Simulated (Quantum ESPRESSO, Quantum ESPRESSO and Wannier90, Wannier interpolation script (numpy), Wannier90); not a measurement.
# Strain and the Hall conductivities of SiRu

Aim: follow the Hall conductivities of SiRu as the cell is strained.

Calculated with Quantum ESPRESSO and Wannier90; PBE, plane waves, spinors with spin–orbit coupling; Wannier interpolation.

### Step 1. The starting structure

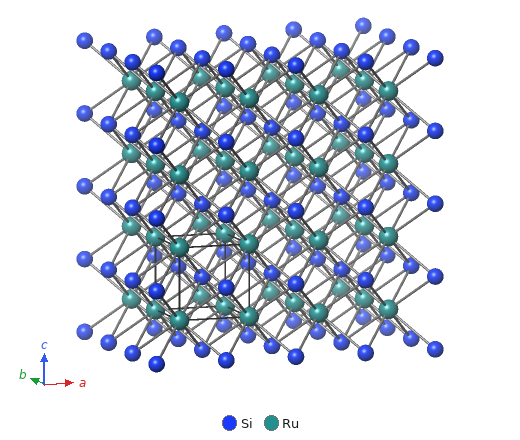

The starting structure, seen slightly off an axis (silicon blue, ruthenium teal). 3×2×3 cells are drawn. Some periodic images of atoms are drawn too.

The cell is taken from the Materials Project. The cell comes from a database of computed structures and need not be a phase that has been made.

### Step 2. The state with spin–orbit coupling, Quantum ESPRESSO

A spin Hall current needs spin–orbit coupling here, so the states are spinors from the start. The run fixes the density and the energy scale for the windows of the Wannier step.

Contents of scf.in:

```
&control
  calculation = 'scf', prefix = 'w', outdir = './tmp', pseudo_dir = './pseudo'
/
&system
  ibrav = 0, nat = 2, ntyp = 2
  ecutwfc = 71
  occupations = 'smearing', smearing = 'fd', degauss = 0.003675
  nbnd = 37
  noncolin = .true., lspinorb = .true.
/
&electrons
  conv_thr = 1e-09, mixing_beta = 0.4, mixing_mode = 'plain', electron_maxstep = 100
/
CELL_PARAMETERS angstrom
 2.91612407 0.00000000 0.00000000
 0.00000000 2.91612407 0.00000000
 0.00000000 0.00000000 2.91612407
ATOMIC_SPECIES
 Si 1.0 Si.upf
 Ru 1.0 Ru.upf
ATOMIC_POSITIONS crystal
 Si 0.50000000 0.50000000 0.50000000
 Ru 0.00000000 0.00000000 0.00000000
K_POINTS automatic
 7 7 7 0 0 0
```

Launch:

```bash
> OMP_NUM_THREADS=1 mpirun -n 4 pw.x -nk 4 -in scf.in > scf.out
```

The program printed:

```text
[excerpt: banner, timings and solver notes left out]
Program PWSCF v.7.5 starts
     bravais-lattice index     =            0
     lattice parameter (alat)  =       5.5107  a.u.
     unit-cell volume          =     167.3457 (a.u.)^3
     number of atoms/cell      =            2
     number of atomic types    =            2
     number of electrons       =        20.00
     number of Kohn-Sham states=           37
[...]
Called by electrons:
     Called by c_bands:
     Called by *egterg:
     Called by h_psi:
                                        0.00s GPU  (     169 calls)
     General routines
     Parallel routines
=------------------------------------------------------------------------------=
   JOB DONE.
=------------------------------------------------------------------------------=
=------------------------------------------------------------------------------=
   JOB DONE.
=------------------------------------------------------------------------------=
[key lines of the parts left out:]
!    total energy              =    -210.70299415 Ry
the Fermi energy is    19.6176 ev
convergence has been achieved in   9 iterations
```

It took 7 s on 4 MPI ranks of Arm Neoverse V2, shared host; 28 s of CPU time.

Read from the output:

* Fermi energy: 19.62 eV

The run, held to time reversal, converged; its Fermi energy lies at 19.62 eV on this program's zero.

### Step 3. States on the Wannier mesh

This interface needs every point of a uniform mesh, without symmetry, and many empty states for the outer window.

Contents of nscf.in:

```
&control
  calculation = 'nscf', prefix = 'w', outdir = './tmp', pseudo_dir = './pseudo', verbosity = 'low'
/
&system
  ibrav = 0, nat = 2, ntyp = 2
  ecutwfc = 71
  occupations = 'smearing', smearing = 'fd', degauss = 0.003675
  nbnd = 62
  noncolin = .true., lspinorb = .true.
  nosym = .true., noinv = .true.
/
&electrons
  conv_thr = 1e-09, mixing_beta = 0.4, mixing_mode = 'plain', electron_maxstep = 100, diago_full_acc = .true.
/
CELL_PARAMETERS angstrom
 2.91612407 0.00000000 0.00000000
 0.00000000 2.91612407 0.00000000
 0.00000000 0.00000000 2.91612407
ATOMIC_SPECIES
 Si 1.0 Si.upf
 Ru 1.0 Ru.upf
ATOMIC_POSITIONS crystal
 Si 0.50000000 0.50000000 0.50000000
 Ru 0.00000000 0.00000000 0.00000000
K_POINTS crystal
125
 0.0000000000 0.0000000000 0.0000000000 0.00800000
 0.0000000000 0.0000000000 0.2000000000 0.00800000
 0.0000000000 0.0000000000 0.4000000000 0.00800000
 ... (the rest of the uniform mesh)
```

Launch:

```bash
> OMP_NUM_THREADS=1 mpirun -n 4 pw.x -nk 4 -in nscf.in > nscf.out
```

The program printed:

```text
[excerpt: banner, timings and solver notes left out]
[banner, memory and clock lines left out]
     bravais-lattice index     =            0
     lattice parameter (alat)  =       5.5107  a.u.
     unit-cell volume          =     167.3457 (a.u.)^3
     number of atoms/cell      =            2
     number of atomic types    =            2
     number of electrons       =        20.00
     number of Kohn-Sham states=           62
     kinetic-energy cutoff     =      71.0000  Ry
     charge density cutoff     =     284.0000  Ry
[...]
Dense  grid:    13517 G-vectors     FFT dimensions: (  30,  30,  30)
     The potential is recalculated from file :
     ./tmp/w.save/charge-density
     Starting wfcs are   28 randomized atomic wfcs +   34 random wfcs
     Band Structure Calculation
     End of band structure calculation
     Number of k-points >= 100: set verbosity='high' to print the bands.
     the Fermi energy is    19.5593 ev
     (compare with:    19.6176 eV, computed in scf)
     XML data file, pseudopotentials, collected wavefunctions
                                        0.00s GPU  (    1173 calls)
                                        0.00s GPU  (    1173 calls)
```

Elapsed: 75 s, on 4 MPI ranks.

### Step 4. The interface to Wannier90

Overlaps between neighbouring points give spreads and the position operator; the spin matrices serve the spin current.

Contents of pw2wan.in:

```
&inputpp
  outdir = './tmp', prefix = 'w', seedname = 'w'
  write_mmn = .true., write_amn = .true., write_spn = .true., spn_formatted = .true.
/
```

Launch:

```bash
> OMP_NUM_THREADS=1 mpirun -n 4 pw2wannier90.x -in pw2wan.in > pw2wannier90.out
```

The program printed:

```text
[excerpt: banner, timings and solver notes left out]
[banner, memory and clock lines left out]
     Reading nscf_save data
     ./tmp/w.save/
     IMPORTANT: XC functional enforced from input :
     Exchange-correlation= PBE
                           (   1   4   3   4   0   0   0)
     Any further DFT definition will be discarded
     Please, verify this is what you really want
     Reading collected, re-writing distributed wavefunctions
      Spin CASE ( non-collinear )
  Wannier mode is: standalone
  -----------------
  *** Reading nnkp
  -----------------
[...]
0.500000    0.500000    0.500000  1  1  1    1.000000
[... cut ...]
  *** Compute  A projections
  Number of local k points =      125
  AMN calculated
  ---------------
  *** Compute  M
  ---------------
  Number of local k points =      125
  MMN calculated
  ------------------
  *** Compute  Spin
  ------------------
  Number of local k points =      125
  SPIN calculated
  *** Orbital terms are not computed
  *** SHC terms are not computed
  ----------------
  *** Write bands
  ----------------
  *** Plot info is not printed
  *** Parity info is not printed
  ------------
  *** Stop pp
  ------------
     Internal routines:
     Internal routines:
```

Elapsed: 19 s, on 4 MPI ranks; 74 s of CPU time.

### Step 5. Wannier90

Wannier90 first disentangles the subspace, then fixes the gauge.

Contents of w.win:

```
num_wann = 26
num_bands = 54
exclude_bands = 1-8
dis_win_max = 55.92
dis_froz_max = 22.62
dis_num_iter = 200
dis_conv_tol = 1e-7
dis_mix_ratio = 0.8
num_iter = 200
conv_tol = 1e-6
conv_window = 4
num_print_cycles = 50
guiding_centres = true
spinors = true
spn_formatted = true
write_u_matrices = true
begin projections
f=0.500000,0.500000,0.500000:s;p
f=0.000000,0.000000,0.000000:s;p;d
end projections
begin unit_cell_cart
ang
 2.91612407 0.00000000 0.00000000
 0.00000000 2.91612407 0.00000000
 0.00000000 0.00000000 2.91612407
end unit_cell_cart
begin atoms_frac
Si 0.50000000 0.50000000 0.50000000
Ru 0.00000000 0.00000000 0.00000000
end atoms_frac
mp_grid = 5 5 5
begin kpoints
 0.0000000000 0.0000000000 0.0000000000
 0.0000000000 0.0000000000 0.2000000000
 0.0000000000 0.0000000000 0.4000000000
 ... (the rest of the uniform mesh)
end kpoints
```

Launch:

```bash
> OMP_NUM_THREADS=1 mpirun -n 4 wannier90.x w > wannier90.out
```

The program printed:

```text
[excerpt: banners, tables of k-points and intermediate centres left out]
                                    SYSTEM
                                    ------
                              Lattice Vectors (Ang)
                    a_1     2.916124   0.000000   0.000000
                    a_2     0.000000   2.916124   0.000000
                    a_3     0.000000   0.000000   2.916124
                   Unit Cell Volume:      24.79808  (Ang^3)
                        Reciprocal-Space Vectors (Ang^-1)
                    b_1     2.154636   0.000000   0.000000
[...]
 All done: wannier90 exiting
```

Numbers from this step:

- gauge-invariant spread: 21.80 Å²
- diagonal spread: 0.01410 Å²
- off-diagonal spread: 6.471 Å²
- total spread: 28.28 Å²

Interpolated by postw90 (geninterp) along a path through the zone, the model misses the run's bands near the Fermi energy by 13 meV r.m.s. (78 meV at most).

### Step 6. Berry-phase sums

Now the model is summed over the zone. Several meshes show the convergence; the finer ones use the symmetry of the state to skip equivalent points.

A script takes Wannier90's subspace and gauge as they are, with no iterations of its own, and reads the exact spin matrices. Pairs of states closer than 0.02 eV are damped in the spin and orbital sums (the key broadening serves the optics alone). Meshes are rounded to multiples of the Wannier mesh, and the results are averaged over the point group, which imposes its zeros and equalities. 

Contents of berry.in:

```
seed = w
model = wannier90
reduce_mesh = true
fermi_energy = 19.61757
temperature = 300
threads = 4
electrons = 12
meshes = 25 25 25  55 55 55  85 85 85
outer_window = 6.35 55.92
frozen_window = 6.35 22.62
broadening = 0.1
```

Launch:

```bash
> python berry.py berry.in
```

The program printed:

```text
Wannier interpolation of Berry-phase quantities

 bands 54, functions 26, k-points 125 (5 5 5), neighbours 6
 states in the outer window: 48 to 52; frozen: 12 to 18
 subspace: Omega_I = 21.7978 A^2 [...]; least singular value of the projections 1.61e-01; [...]; share on the trial orbitals 0.9802
 total spread 28.2829 A^2
   n      centre (A)                     spread (A^2)
   1    1.7653    1.8034    1.6477     1.0146
   2    1.6362    1.1387    1.1180     1.0168
   3    1.4785    1.4732    0.9621     1.0284
   4    1.6158    1.3311    1.9137     1.0210
   5    0.9896    1.5479    1.6016     1.0183
   6    0.9616    1.4468    1.4512     1.0246
[...]
sums are averaged over 96 operations of the point group (48 with time reversal)
 Fermi level of the model for 12 electrons at 300 K: 19.8628 eV (+245 meV from the typed one)
 model ready after 3 s

 anomalous Hall conductivity at the Fermi level (S/cm)
   mesh            T = 0: yz          zx          xy    |  T: yz          zx          xy       seconds   points summed
   25   25   25          0.0         0.0         0.0  |         0.0         0.0         0.0       4.7     15625
   55   55   55          0.0         0.0         0.0  |         0.0         0.0         0.0       2.2      7000
   85   85   85          0.0         0.0         0.0  |         0.0         0.0         0.0       6.0     20625
 mesh 25 25 25: spin Hall z:xy x:yz y:zx     330.7     330.7     330.7; orbital    1695.9    1695.9    1695.9; Nernst   0.000   0.000   0.000
 mesh 55 55 55: spin Hall z:xy x:yz y:zx     375.8     375.8     375.8; orbital    1682.6    1682.6    1682.6; Nernst   0.000   0.000   0.000
 mesh 85 85 85: spin Hall z:xy x:yz y:zx     345.6     345.6     345.6; orbital    1680.0    1680.0    1680.0; Nernst   0.000   0.000   0.000
 largest part removed by the averaging on the shifted mesh 25 25 25 (noise of model and mesh): ahc 9, shc 32, ohc 131

 at the Fermi level, T = 300 K: states below 12.001, density of states 0.247 /eV a cell
[...]
plasma energies xx yy zz (eV):    5.549    5.549    5.549
[...]
spin Hall conductivity ((hbar/e) S/cm); rows current, columns field
   x         0.0        0.0        0.0
             0.0        0.0      345.6
             0.0     -345.6        0.0
   y         0.0        0.0     -345.6
             0.0        0.0        0.0
           345.6        0.0        0.0
   z         0.0      345.6        0.0
          -345.6        0.0        0.0
             0.0        0.0        0.0
 orbital (atom-centred) Hall conductivity ((hbar/e) S/cm); rows current, columns field
   x         0.0        0.0        0.0
             0.0        0.0     1680.0
             0.0    -1680.0        0.0
   y         0.0        0.0    -1680.0
             0.0        0.0        0.0
          1680.0        0.0        0.0
   z         0.0     1680.0        0.0
         -1680.0        0.0        0.0
             0.0        0.0        0.0
[...]
done after 16 s
```

It took 16 s on 4 threads; peak memory 0.4 GiB.

Counting electrons on the dense mesh moves the Fermi energy by +245 meV from the typed one; the mesh and smearing of the self-consistent run and the miss of the model all enter. All sums of the script use the moved value.

The model follows the run's bands within 1.5 eV of the Fermi energy to 13 meV r.m.s. and 78 meV at worst, inside the 50 and 400 meV that were set as limits.

On the meshes from coarse to fine the spin Hall component z:xy at 300 K reads 331, 376 and 346 (hbar/e) S/cm. The last step changes it by about 9 %.

T = 300 K, mesh [85, 85, 85]. The spin Hall conductivity, z:xy = x:yz = y:zx by shift of the Fermi energy, zero at the neutral filling:

```tsv
shift of the Fermi energy (eV)	spin Hall conductivity, z:xy = x:yz = y:zx ((hbar/e) S/cm)
-1.50	234
-1.25	102
-1.00	55
-0.75	95.7
-0.50	129
-0.25	273
0.00	346
0.25	7
0.50	27.6
0.75	75.2
1.00	76.4
1.25	298
1.50	47.9
```

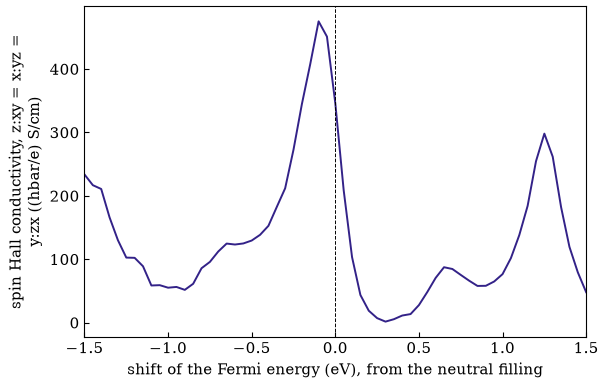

Spin Hall conductivity, z:xy = x:yz = y:zx, plotted against shift of the Fermi energy.

### Step 7. The state with spin–orbit coupling, Quantum ESPRESSO

The cell is changed (volume strain -0.080, counted from the unstrained cell), and the chain is run anew.

The cell differs from the one that the last finished run ended in (a 2.916 → 2.836 Å, b 2.916 → 2.836 Å, c 2.916 → 2.836 Å).

scf.in, as its differences from that of step 2:

```diff
@@ -14,5 +14,5 @@
 CELL_PARAMETERS angstrom
- 2.91612407 0.00000000 0.00000000
- 0.00000000 2.91612407 0.00000000
- 0.00000000 0.00000000 2.91612407
+ 2.83618969 0.00000000 0.00000000
+ 0.00000000 2.83618969 0.00000000
+ 0.00000000 0.00000000 2.83618969
 ATOMIC_SPECIES
```

Launch:

```bash
> OMP_NUM_THREADS=1 mpirun -n 4 pw.x -nk 4 -in scf.in > scf.out
```

The program printed:

```text
[excerpt: banner, timings and solver notes left out]
[banner, memory and clock lines left out]
     bravais-lattice index     =            0
     lattice parameter (alat)  =       5.3596  a.u.
     unit-cell volume          =     153.9581 (a.u.)^3
     number of atoms/cell      =            2
     number of atomic types    =            2
     number of electrons       =        20.00
     number of Kohn-Sham states=           37
[...]
The total energy is F=E-TS. E is the sum of the following terms:
     one-electron contribution =     -49.36103683 Ry
     hartree contribution      =      39.55024856 Ry
     xc contribution           =     -37.72890328 Ry
     ewald contribution        =    -163.14448278 Ry
     convergence has been achieved in  10 iterations
     XML data file, charge density, pseudopotentials, collected wavefunctions
                                        0.00s GPU  (     197 calls)
                                        0.00s GPU  (     197 calls)
[key lines of the parts left out:]
!    total energy              =    -210.68481256 Ry
the Fermi energy is    21.7331 ev
```

The job ended after 7.8 s (4 MPI ranks; 31 s of CPU time).

Numbers from this step:

- Fermi energy: 21.73 eV

The run, held to time reversal, converged; its Fermi energy lies at 21.73 eV on this program's zero.

### Step 8. Wannier90

Wannier90 is run for this member, with up to 200 localisation steps.

w.win, as its differences from that of step 5:

```diff
@@ -3,4 +3,4 @@
 exclude_bands = 1-8
-dis_win_max = 55.92
-dis_froz_max = 22.62
+dis_win_max = 59.93
+dis_froz_max = 24.73
 dis_num_iter = 200
@@ -22,5 +22,5 @@
 ang
- 2.91612407 0.00000000 0.00000000
- 0.00000000 2.91612407 0.00000000
- 0.00000000 0.00000000 2.91612407
+ 2.83618969 0.00000000 0.00000000
+ 0.00000000 2.83618969 0.00000000
+ 0.00000000 0.00000000 2.83618969
 end unit_cell_cart
```

Launch:

```bash
> OMP_NUM_THREADS=1 mpirun -n 4 wannier90.x w > wannier90.out
```

The program printed:

```text
[excerpt: banners, tables of k-points and intermediate centres left out]
                                    SYSTEM
                                    ------
                              Lattice Vectors (Ang)
                    a_1     2.836190   0.000000   0.000000
                    a_2     0.000000   2.836190   0.000000
                    a_3     0.000000   0.000000   2.836190
                   Unit Cell Volume:      22.81423  (Ang^3)
                        Reciprocal-Space Vectors (Ang^-1)
                    b_1     2.215361   0.000000   0.000000
[...]
 All done: wannier90 exiting
```

Read from the output:

```yaml
gauge_invariant_spread: 21.35 Å²
diagonal_spread: 0.01596 Å²
off_diagonal_spread: 6.365 Å²
total_spread: 27.73 Å²
```

Interpolated by postw90 (geninterp) along a path through the zone, the model misses the run's bands near the Fermi energy by 15 meV r.m.s. (101 meV at most).

(Continued in part 2 of 2.)

[Logs and program files are shortened in this print: banners, set-up blocks, solver, clock and traceback lines can be left out without a mark of their own.]

[Logs are printed without paths, hosts, clocks, repeated set-up lines and the standing remarks that a program may print on its own settings, such as how far it seeks lower states.]

[Hosts, paths, dates, database ids (printed as entryN), source tags and the programs' standing remarks are cut or masked in the printed files.]

[Where a cell is said to come from a database of computed structures, the database is the Materials Project.]

[Lattice constants of own cells that a recipe calls measured were typed without a cited source.]
